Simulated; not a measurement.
**Single-point calculation, with input and output: SnO₂**

SnO₂ (12 atoms in the cell), computed with DFT r2SCAN, scalar-relativistic, plane waves, PAW, no spin polarisation.

The structure derives from a Materials Project entry. It belongs to a series of runs on one base structure; here: band edges sought over the zone.

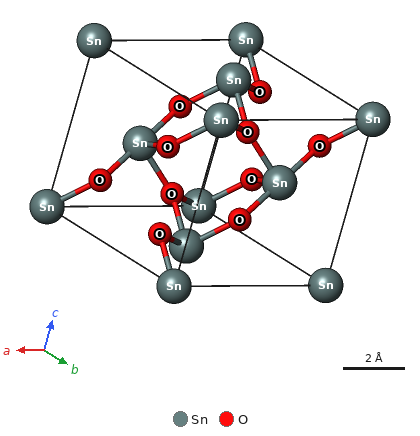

The structure as given in the input (ball-and-stick view of the cell of the calculation, seen at an oblique angle). An atom can appear more than once, as a periodic image.

The input:
```yaml
crystal:
  lattice:
    - [-4.7598181121, 0.0, 3.2007107582]
    - [4.7598181121, 0.0, 3.2007107582]
    - [0.0, 4.7600576133, -3.2007107582]
  atoms:
    - { symbol: Sn, position: [0.25, 0.75, 0.5] }
    - { symbol: Sn, position: [0.75, 0.25, 0.5] }
    - { symbol: Sn, position: [0.5, 0.5, 0.0] }
    - { symbol: Sn, position: [0.0, 0.0, 0.0] }
    - { symbol: O, position: [4.79346e-05, 0.3059102917, 0.3059582263] }
    - { symbol: O, position: [0.5000479346, 0.8059102917, 0.3059582263] }
    - { symbol: O, position: [0.9440897083, 0.7499520654, 0.1940417737] }
    - { symbol: O, position: [0.4440897083, 0.2499520654, 0.1940417737] }
    - { symbol: O, position: [0.5559102917, 0.7500479346, 0.8059582263] }
    - { symbol: O, position: [0.0559102917, 0.2500479346, 0.8059582263] }
    - { symbol: O, position: [0.9999520654, 0.6940897083, 0.6940417737] }
    - { symbol: O, position: [0.4999520654, 0.1940897083, 0.6940417737] }
basis:
  ecutwfc: 500
kpoints:
  mp_grid: { grid: [6, 6, 6] }
  band_path: { path: [VBM, CBM], npoints: 2 }
hamiltonian:
  xc: r2scan
scf:
  occupations: { method: gaussian, width: 0.1 }
output:
  forces: true
  stress: true
  eigenvalues: true
checkpoint:
  read: start.run
  write: ck
  compress: false
  write_wavefunctions: false
  write_every: 100000
```

Run on 2 threads of AMD EPYC (Zen 5), 32 GiB of memory available, shared host.

Command:
```bash
dft run input.yaml --threads 2 --pin off --max-ram 5120MiB --backend cpu --events-out ev --progress --plain --runs-dir out
```

Log:
```
Engine: dft, x86_64-unknown-linux-gnu
Pseudopotentials: kind: paw
Pseudopotential: Sn, paw, valence charge 14, recommended cutoff 500 eV (meta_gga), Sn.paw
Pseudopotential: O, paw, valence charge 6, recommended cutoff 500 eV (meta_gga), O.paw
Functional definition: r2SCAN
  parameter k0 = 0.174
  parameter k1 = 0.065
  parameter a1 = 4.9479
  exchange = r2scan_x(k0 = k0, k1 = k1, a1 = a1)
  correlation = r2scan_c
Crystal: 12 atoms, lattice volume = 145.037 Å³
Basis set: ecut = 500 eV, 3699 PW (Γ), exchange–correlation on 180×180×180 points (64 copies of the dense FFT grid, shifted against one another)
Bands: 64, of which v1, the nominal top of the filled ones, is band 52 counted from 1 (51 counted from 0)
Symmetry: 16 space group operations
Space group: Pnnm (ITA 58), of the structure as read, at distance tolerance 5.3e-5 Å
k-points: 46 of 216
Non-local potential: Sn, projectors of the file, l = 0: 2, l = 1: 2, l = 2: 2, l = 3: 2
Non-local potential: O, projectors of the file, l = 0: 2, l = 1: 2, l = 2: 1
PAW form: soft (Blöchl's): semilocal exchange-correlation on the pseudo side does not see the compensation charge
PAW frozen core: Sn, regenerated for the run's functional (the file was generated under x = pbe(κ = 0.804, μ = 0.2195149727645171), c = pbe(β = 0.06672455060314922))
PAW frozen core: O, regenerated for the run's functional (the file was generated under x = pbe(κ = 0.804, μ = 0.2195149727645171), c = pbe(β = 0.06672455060314922))
PAW one-centre angular grid: Sn, 590 points (default); XC on 249 of its mesh's 2787 points in the sphere
PAW one-centre angular grid: O, 302 points (default); XC on 160 Gauss nodes
Initial density: read from a saved state, or passed on in memory by an earlier SCF of this step, an earlier step, the calling program or the single point that the run made first
Initial wavefunctions: pseudopotential atomic-orbital guess
Functional: x = r2scan, c = r2scan; τ floored in thin density (d = 2e-4 eV/Å³)
iter 1 solved again at ethr=7.02e-8 eV; its pass at ethr=3.10e-3 eV (dr2=7.30e-5 eV) is discarded
SCF iter   1: F=—  HF=-28704.856023 eV  |F-HF|=—  |Δ(HF+E_count)|=         —  Δρ=9.55e-7  dr2=1.09e-9  dr2_τ=1.58e-10  ethr=7.02e-8  ⟨swp⟩=3.4  Hψ=20672  notcnv=0
eigensolver tolerance schedule: the retry pair's looser diagonalisation over-reported the residual by 67087.43 of it (diagonalisation noise at an unbounded share of the residual, at the tolerance the schedule requests for it); recorded, not acted on — ethr = c·dr2/N_el stays at c = 1.0e-1
preconditioner: auto → Resta (q_TF=auto, 2.581 Å⁻¹)  ε∞=3.3  [insulator: Δε(μ)=1.768 eV  Ē_g=20.780 eV  σ=0.100 eV  W_gap=1.00  n_scr=42 (ndim 8)  ℏωp=31.4 eV  f_vac=0.030  D(μ)=0.00/eV (n_scr^D=0)  ε∞_Penn≈3.3]
SCF iter   2: F=-28704.856023 eV  HF=-28704.856023 eV  |F-HF|=3.82e-10  |Δ(HF+E_count)|=   1.41e-8  Δρ=7.01e-7  dr2=5.36e-10  dr2_τ=1.58e-10  ethr=1.05e-12  ⟨swp⟩=10.3  Hψ=13722  notcnv=0
SCF 1 converged in 2 iterations: F = -28704.856023 eV  dr2 = 5.36e-10
  greatest PAW one-centre occupation: 0.996 electrons in one spin orbital (limit 2), on the Sn atom at site 3 (counted from 0), in its partial waves of l = 2
NSCF: frozen V_eff on 46 k-points
NSCF: frozen V_eff on 46 k-points
NSCF: frozen V_eff on 13 k-points
NSCF: frozen V_eff on 4 k-points
NSCF: frozen V_eff on 4 k-points
NSCF: frozen V_eff on 4 k-points
NSCF: frozen V_eff on 4 k-points
NSCF: frozen V_eff on 4 k-points
NSCF: frozen V_eff on 3 k-points
SCF converged after 2 iterations
Free energy (F): -28704.856023 eV
Harris-Foulkes:  -28704.856023 eV  (|F-HF|=3.82e-10)
Internal energy: -28704.856023 eV  (E = F + TS)
E sigma→0 (E₀):  -28704.856023 eV
Fermi energy:    9.765311 eV
--- Per-component energies (eV) ---
  E_band       = -329.851978
  E_kinetic    = 2171.497736
  E_local      = -5771.006522  (includes V_loc(G=0)·N_el)
  E_nonlocal   = 263.082515
  E_hartree    = 3004.143186
  E_xc         = -2071.626640
  E_vxc        = -1245.364494  (∫ρ·V_xc dr)
  E_paw        = -17972.587359  (= ΣΔE_a)
  E_vpaw       = -1834.948913  (= ΣTr[D̂ρ^β])
  E_aug_tail   = 0.007817  (compensation charges beyond the density's cutoff)
  E_vtau       = 78.594101  (kinetic-family band-sum trace: ∫τ·v_τ [+ j·A + Jᵃ·Aᵃ] dr)
  E_ewald      = -8331.052508
  E_core_change = 2.685752  (= ΣΔE_core)
  E_smearing   = -0.000000  (= −TS)
  E_closure    = 0.000000  (closes the sum)
  Σ components = -28704.856023   (vs F -28704.856023, Δ=0.00e0)
--- Forces (eV/Å), atoms counted from 1 ---
  atom   1  Sn     0.00000000     0.00000000     0.00000000
  atom   2  Sn     0.00000000     0.00000000     0.00000000
  atom   3  Sn     0.00000000    -0.00000000    -0.00000000
  atom   4  Sn     0.00000000    -0.00000000    -0.00000000
  atom   5  O      0.00006160    -0.00026740     0.00000000
  atom   6  O      0.00006160    -0.00026740    -0.00000000
  atom   7  O      0.00006160     0.00026740     0.00000000
  atom   8  O      0.00006160     0.00026740     0.00000000
  atom   9  O     -0.00006160    -0.00026740    -0.00000000
  atom  10  O     -0.00006160    -0.00026740     0.00000000
  atom  11  O     -0.00006160     0.00026740    -0.00000000
  atom  12  O     -0.00006160     0.00026740    -0.00000000
  max |Σ_I F_I| component: 2.60e-18 eV/Å
--- Stress (GPa, compression-positive) ---
        0.003934       0.000000       0.000000
        0.000000       0.003680       0.000000
        0.000000       0.000000       0.008262
  P = ⅓ Tr σ = 0.0053 GPa (0.053 kbar)
--- Band table (eV; the first three rows and the last of 46) ---
  k-point 0: bands = ["-12.8773", "-12.6090", "-12.6090", "-12.0929", "-12.0929", "-11.9925", "-11.7006", "-11.6829", "-11.6829", "-11.6293", "-11.5584", "-11.5486", "-11.5486", "-11.4915", "-11.4915", "-11.4746", "-11.4519", "-11.4519", "-11.4416", "-11.4416", "-10.8097", "-9.1442", "-9.1440", "-8.9726", "-8.9726", "-7.6350", "-7.6350", "-7.1851", "0.8339", "1.0340", "1.0340", "3.9191", "3.9191", "4.8628", "4.8643", "4.9859", "5.7586", "6.3757", "6.3757", "6.5409", "6.5409", "6.9242", "7.0042", "7.6777", "7.6779", "7.9321", "7.9321", "8.0324", "8.0324", "8.1139", "8.1140", "8.8813", "10.6494", "14.3918", "14.3918", "15.7007", "15.9300", "15.9306", "18.5318", "18.5318", "20.0161", "20.3351", "20.7766", "20.7766"]
  k-point 1: bands = ["-12.8306", "-12.6753", "-12.6753", "-12.0460", "-11.9819", "-11.9819", "-11.7020", "-11.6810", "-11.6809", "-11.6751", "-11.5521", "-11.5513", "-11.5513", "-11.4911", "-11.4911", "-11.4793", "-11.4492", "-11.4492", "-11.4440", "-11.4439", "-10.7350", "-9.3037", "-9.1245", "-9.1245", "-8.9582", "-7.5334", "-7.5334", "-7.2658", "1.0160", "1.2118", "1.2118", "3.9867", "3.9867", "4.3906", "4.9978", "5.0920", "5.4262", "5.4262", "5.9245", "6.7472", "7.1694", "7.2749", "7.2749", "7.6107", "7.6856", "7.7047", "7.8549", "7.8549", "7.9602", "7.9602", "8.1329", "8.7461", "11.3108", "14.6831", "14.6831", "15.4471", "16.0482", "16.1892", "18.4895", "18.4895", "20.3015", "20.6053", "20.6659", "20.6659"]
  k-point 2: bands = ["-12.7681", "-12.7681", "-12.6941", "-12.2343", "-11.7910", "-11.7910", "-11.7137", "-11.7065", "-11.6769", "-11.6767", "-11.5535", "-11.5535", "-11.5354", "-11.4931", "-11.4905", "-11.4905", "-11.4488", "-11.4486", "-11.4438", "-11.4438", "-10.5040", "-9.6896", "-9.3984", "-9.3984", "-8.5091", "-7.5351", "-7.3722", "-7.3722", "1.5557", "1.6940", "1.6940", "3.4173", "3.8380", "3.8380", "4.7441", "4.7441", "5.3790", "5.3929", "6.3292", "6.3700", "6.7460", "7.2598", "7.3278", "7.3278", "7.7055", "7.7307", "7.8334", "7.8334", "8.0407", "8.0407", "8.1825", "8.4531", "12.5838", "14.8654", "15.4339", "15.4339", "16.3916", "16.5665", "18.1457", "18.1457", "20.6870", "20.7197", "20.7197", "21.1087"]
  k-point 45: bands = ["-12.5971", "-12.5971", "-12.5936", "-12.5936", "-12.0764", "-12.0764", "-11.6853", "-11.6853", "-11.6794", "-11.6794", "-11.5462", "-11.5462", "-11.5093", "-11.5093", "-11.4973", "-11.4973", "-11.4586", "-11.4586", "-11.4406", "-11.4406", "-9.2567", "-9.2567", "-9.1368", "-9.1368", "-8.9505", "-8.9505", "-7.5626", "-7.5626", "1.8238", "1.8238", "3.4472", "3.4472", "4.7081", "4.7081", "5.0346", "5.0346", "5.1709", "5.1709", "5.9248", "5.9248", "6.3079", "6.3079", "6.9316", "6.9316", "7.2201", "7.2201", "7.5995", "7.5995", "7.6195", "7.6195", "7.9639", "7.9639", "14.3135", "14.3135", "15.7368", "15.7368", "17.0944", "17.0944", "19.4134", "19.4134", "20.4284", "20.4284", "20.7873", "20.7873"]
```

Results in brief:

```tsv
quantity	value
outcome	converged
space group (tolerance 0.01 Å)	P4₂/mnm (136)
electrons treated	104
free energy	−28704.8560 eV
Fermi energy	9.765 eV
gap on the k-point mesh	1.77 eV
gap on the band path	1.77 eV
pressure	0.01 GPa
largest force (length of the vector)	under 0.001 eV/Å
wall time	14 s (CPU time 28 s)
peak memory	1.1 GiB
```
